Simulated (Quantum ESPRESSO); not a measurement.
## MnCoO3: spin-resolved density of states

Where do the states of the two spins of MnCoO3 lie?

Main program and level: Quantum ESPRESSO 7.5; LDA; plane waves with GBRV 1.5 LDA potentials, no spin-orbit coupling.

## 1. The starting structure

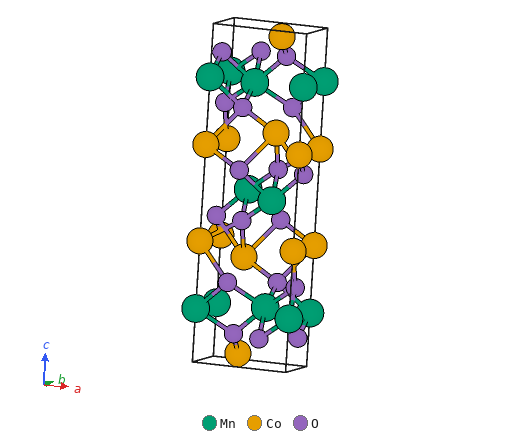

The cell as given, slightly off an axis (manganese teal, cobalt orange, oxygen purple). This picture shows the conventional cell, with its axes. Bonds to atoms that aren't drawn are left out. Some periodic images of atoms are drawn too.

Coordinates:

```cif
data_structure
_symmetry_space_group_name_H-M 'R-3:H'
_symmetry_Int_Tables_number 148
_cell_length_a 4.9259
_cell_length_b 4.9259
_cell_length_c 13.7339
_cell_angle_alpha 90.000
_cell_angle_beta 90.000
_cell_angle_gamma 120.000
_cell_volume 288.60
loop_
_atom_site_label
_atom_site_type_symbol
_atom_site_symmetry_multiplicity
_atom_site_Wyckoff_symbol
_atom_site_fract_x
_atom_site_fract_y
_atom_site_fract_z
_atom_site_occupancy
Mn1 Mn 6 c 0.66667 0.33333 0.17543 1
Co1 Co 6 c 0.33333 0.66667 0.30909 1
O1 O 18 f 0.68553 0.03561 0.08881 1
```

The cell comes from Materials Project 2023-11-01, a database of computed structures, and need not be the stable phase.

## 2. Ground-state run

This state came out lowest in a comparison of starts that is told elsewhere.

Contents of pw.in:

```
&CONTROL
  calculation = 'scf'
  prefix = 'pwscf'
  outdir = './tmp'
  pseudo_dir = './pseudo'
  disk_io = 'low'
/
&SYSTEM
  ibrav = 0
  celldm(1) = 8
  nat = 10
  ntyp = 5
  ecutwfc = 40
  ecutrho = 280
  nbnd = 68
  occupations = 'smearing'
  smearing = 'fd'
  degauss = 0.00367493
  nspin = 2
  starting_magnetization(1) = 0.3
  starting_magnetization(2) = -0.3
  starting_magnetization(3) = -0.1765
  starting_magnetization(4) = 0.1765
  starting_magnetization(5) = 0
/
&ELECTRONS
  conv_thr = 2d-08
  electron_maxstep = 150
  mixing_beta = 0.3
/
ATOMIC_SPECIES
Mn1    54.9380 mn_lda_v1.5.uspp.F.UPF
Mn2    54.9380 mn_lda_v1.5.uspp.F.UPF
Co1    58.9332 co_lda_v1.2.uspp.F.UPF
Co2    58.9332 co_lda_v1.2.uspp.F.UPF
O      15.9990 o_lda_v1.2.uspp.F.UPF
CELL_PARAMETERS alat
   0.5817905606227    0.3358969367921    1.0813843777135
  -0.5817905606227    0.3358969367921    1.0813843777135
   0.0000000000000   -0.6717938735842    1.0813843777135
ATOMIC_POSITIONS crystal
Mn1     0.1579004700    0.1579004700    0.1579004700
Mn2     0.8420995300    0.8420995300    0.8420995300
Co1     0.3575765300    0.3575765300    0.3575765300
Co2     0.6424234700    0.6424234700    0.6424234700
O       0.9468011200    0.5611167400    0.2256569800
O       0.2256569800    0.9468011200    0.5611167400
O       0.5611167400    0.2256569800    0.9468011200
O       0.0531988800    0.4388832600    0.7743430200
O       0.4388832600    0.7743430200    0.0531988800
O       0.7743430200    0.0531988800    0.4388832600
K_POINTS automatic
6 6 6 0 0 0
```

On the command line:

```console
$ OMP_NUM_THREADS=1 mpirun -n 4 pw.x -nk 4 -in pw.in > pw.out
```

What it wrote:

```text
Program PWSCF v.7.5 starts

     Message from routine setup:
     using ibrav=0 with symmetry is DISCOURAGED, use correct ibrav instead

     K-points division:     npool     =       4
     Subspace diagonalization in iterative solution of the eigenvalue problem:

     bravais-lattice index     =            0
     lattice parameter (alat)  =       8.0000  a.u.
     unit-cell volume          =     649.1933 (a.u.)^3
     number of atoms/cell      =           10
     number of atomic types    =            5
     number of electrons       =       100.00
     number of Kohn-Sham states=           68
     kinetic-energy cutoff     =      40.0000  Ry
     charge density cutoff     =     280.0000  Ry
     scf convergence threshold =      2.0E-08
     mixing beta               =       0.3000
     number of iterations used =            8  plain     mixing
     Exchange-correlation= SLA  PZ   NOGX NOGC
                           (   1   1   0   0   0   0   0)

     celldm(1)=   8.000000  celldm(2)=   0.000000  celldm(3)=   0.000000
     celldm(4)=   0.000000  celldm(5)=   0.000000  celldm(6)=   0.000000

     crystal axes: (cart. coord. in units of alat)
               a(1) = (   0.581791   0.335897   1.081384 )
               a(2) = (  -0.581791   0.335897   1.081384 )
               a(3) = (   0.000000  -0.671794   1.081384 )

     reciprocal axes: (cart. coord. in units 2 pi/alat)
               b(1) = (  0.859416  0.496184  0.308247 )
               b(2) = ( -0.859416  0.496184  0.308247 )
               b(3) = ( -0.000000 -0.992368  0.308247 )

     PseudoPot. # 1 for Mn read from file:
     mn_lda_v1.5.uspp.F.UPF
     Pseudo is Ultrasoft + core correction, Zval = 15.0

     PseudoPot. # 2 for Mn read from file:
     mn_lda_v1.5.uspp.F.UPF
     Pseudo is Ultrasoft + core correction, Zval = 15.0

     PseudoPot. # 3 for Co read from file:
     co_lda_v1.2.uspp.F.UPF
     Pseudo is Ultrasoft + core correction, Zval = 17.0

     PseudoPot. # 4 for Co read from file:
     co_lda_v1.2.uspp.F.UPF
     Pseudo is Ultrasoft + core correction, Zval = 17.0

     PseudoPot. # 5 for O  read from file:
     o_lda_v1.2.uspp.F.UPF
     Pseudo is Ultrasoft + core correction, Zval =  6.0

     atomic species   valence    mass     pseudopotential
     Mn1              15.00    54.93800     Mn( 1.00)
     Mn2              15.00    54.93800     Mn( 1.00)
     Co1              17.00    58.93320     Co( 1.00)
     Co2              17.00    58.93320     Co( 1.00)
     O                 6.00    15.99900     O ( 1.00)

     Starting magnetic structure
     atomic species   magnetization
     Mn1             0.300
     Mn2            -0.300
     Co1            -0.176
     Co2             0.176
     O               0.000

      3 Sym. Ops. (no inversion) found

   Cartesian axes

     site n.     atom                  positions (alat units)
         1        Mn1    tau(   1) = (  -0.0000000   0.0000000   0.5122533  )
         2        Mn2    tau(   2) = (   0.0000000   0.0000000   2.7318998  )
         3        Co1    tau(   3) = (  -0.0000000   0.0000000   1.1600330  )
         4        Co2    tau(   4) = (  -0.0000000  -0.0000000   2.0841201  )
         5        O      tau(   5) = (   0.2243875   0.3549100   1.8746607  )
         6        O      tau(   6) = (  -0.4195549   0.0168703   1.8746607  )
         7        O      tau(   7) = (   0.1951673  -0.3717803   1.8746607  )
         8        O      tau(   8) = (  -0.2243875  -0.3549100   1.3694924  )
         9        O      tau(   9) = (  -0.1951673   0.3717803   1.3694924  )
        10        O      tau(  10) = (   0.4195549  -0.0168703   1.3694924  )

     number of k points=    40  Fermi-Dirac smearing, width (Ry)=  0.0037
                       cart. coord. in units 2pi/alat
        k(    1) = (   0.0000000   0.0000000   0.0000000), wk =   0.0046296
        k(    2) = (  -0.0000000  -0.1653946   0.0513745), wk =   0.0277778
        k(    3) = (  -0.0000000  -0.3307893   0.1027490), wk =   0.0277778
        k(    4) = (   0.0000000   0.4961839  -0.1541234), wk =   0.0138889
        k(    5) = (  -0.1432360  -0.0826973   0.1027490), wk =   0.0277778
        [... 35 further k-points ...]

     Dense  grid:    51401 G-vectors     FFT dimensions: (  60,  60,  60)

     Smooth grid:    22277 G-vectors     FFT dimensions: (  45,  45,  45)

     Check: negative core charge=   -0.000043
     Generating pointlists ...
     new r_m :   0.1849 (alat units)  1.4795 (a.u.) for type    1
     new r_m :   0.1849 (alat units)  1.4795 (a.u.) for type    2
     new r_m :   0.1936 (alat units)  1.5485 (a.u.) for type    3
     new r_m :   0.1936 (alat units)  1.5485 (a.u.) for type    4
     new r_m :   0.1849 (alat units)  1.4795 (a.u.) for type    5

     Initial potential from superposition of free atoms

     starting charge      96.9998, renormalised to     100.0000
     Starting wfcs are   76 randomized atomic wfcs

     Self-consistent Calculation

     iteration #  1     ecut=    40.00 Ry     beta= 0.30
     Davidson diagonalization with overlap
     ethr =  1.00E-02,  avg # of iterations =  3.7

     total energy              =   -1210.30436473 Ry
     estimated scf accuracy    <      10.35008671 Ry

     total magnetization       =    -0.00 Bohr mag/cell
     absolute magnetization    =    11.78 Bohr mag/cell

     iteration #  2     ecut=    40.00 Ry     beta= 0.30
     Davidson diagonalization with overlap
     ethr =  1.00E-02,  avg # of iterations =  2.0

     total energy              =   -1212.01934079 Ry
     estimated scf accuracy    <       4.32687520 Ry

     total magnetization       =     0.00 Bohr mag/cell
     absolute magnetization    =     8.61 Bohr mag/cell

     [... further iterations left out ...]

     iteration # 20     ecut=    40.00 Ry     beta= 0.30
     Davidson diagonalization with overlap
     ethr =  1.06E-10,  avg # of iterations =  1.5

     total energy              =   -1212.85106887 Ry
     estimated scf accuracy    <       0.00000010 Ry

     total magnetization       =    -0.00 Bohr mag/cell
     absolute magnetization    =    10.29 Bohr mag/cell

     iteration # 21     ecut=    40.00 Ry     beta= 0.30
     Davidson diagonalization with overlap
     ethr =  1.03E-10,  avg # of iterations =  1.0

     Magnetic moment per site  (integrated on atomic sphere of radius R)
     atom   1 (R=0.185)  charge= 11.7475  magn=  2.2566
     atom   2 (R=0.185)  charge= 11.7475  magn= -2.2566
     atom   3 (R=0.194)  charge= 14.2709  magn= -2.1781
     atom   4 (R=0.194)  charge= 14.2709  magn=  2.1782
     atom   5 (R=0.185)  charge=  5.2060  magn=  0.0089
     atom   6 (R=0.185)  charge=  5.2060  magn=  0.0089
     atom   7 (R=0.185)  charge=  5.2060  magn=  0.0089
     atom   8 (R=0.185)  charge=  5.2060  magn= -0.0089
     atom   9 (R=0.185)  charge=  5.2060  magn= -0.0089
     atom  10 (R=0.185)  charge=  5.2060  magn= -0.0089

     End of self-consistent calculation

     [... lines left out ...]
     the Fermi energy is    11.4927 ev

!    total energy              =   -1212.85106888 Ry
     estimated scf accuracy    <       0.00000002 Ry
     smearing contrib. (-TS)   =      -0.00878873 Ry
     internal energy E=F+TS    =   -1212.84228015 Ry

     The total energy is F=E-TS. E is the sum of the following terms:
     one-electron contribution =    -667.96366748 Ry
     hartree contribution      =     385.24328342 Ry
     xc contribution           =    -159.67141935 Ry
     ewald contribution        =    -770.45047673 Ry

     total magnetization       =     0.00 Bohr mag/cell
     absolute magnetization    =    10.29 Bohr mag/cell

     convergence has been achieved in  21 iterations

=------------------------------------------------------------------------------=
   JOB DONE.
=------------------------------------------------------------------------------=
```

Wall time 4.5 min (4 MPI ranks of Intel Xeon Platinum 8259CL at 2.50GHz (Skylake/Cascade Lake), shared host); peak memory 0.88 GiB; 18 min of CPU time.

Spin moment in the atom's sphere by atom:

```
atom  spin moment in the atom's sphere (μB)
 Mn1                                   2.26
 Mn2                                  -2.26
 Co3                                  -2.18
 Co4                                   2.18
  O5                                   0.01
  O6                                   0.01
  O7                                   0.01
  O8                                  -0.01
  O9                                  -0.01
 O10                                  -0.01
```

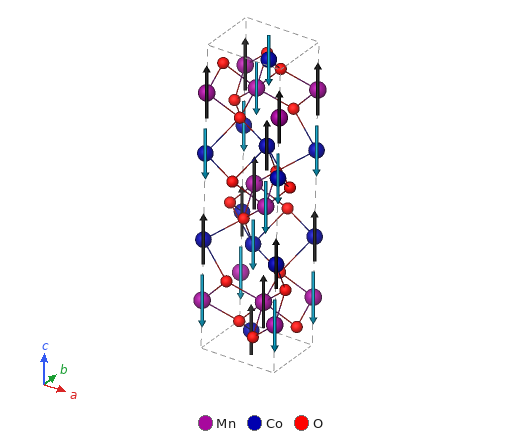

Spin moment in the atom's sphere as arrows, the longest 2.26 μB. Up and down stand for the sign. Arrows give size and sign along the axis of quantisation, drawn up and down the page. The two directions have two colours. Bonds to atoms that aren't drawn are left out. Some periodic images of atoms are drawn too.

This step gave:

- smearing term TS: 0.1196 eV
- magnetization: 0 μB
- absolute magnetization: 10.29 μB
- final state: antiferromagnetic

(Part 1 of 2 ends here.)

[Logs and program files are shortened in this print: banners, set-up blocks, solver, clock and traceback lines can be left out without a mark of their own.]

[Logs are printed without paths, hosts, clocks, repeated set-up lines and the standing remarks that a program may print on its own settings, such as how far it seeks lower states.]

[Hosts, paths, dates, database ids (printed as entryN), source tags and the programs' standing remarks are cut or masked in the printed files.]

[Where a cell is said to come from a database of computed structures, the database is the Materials Project.]
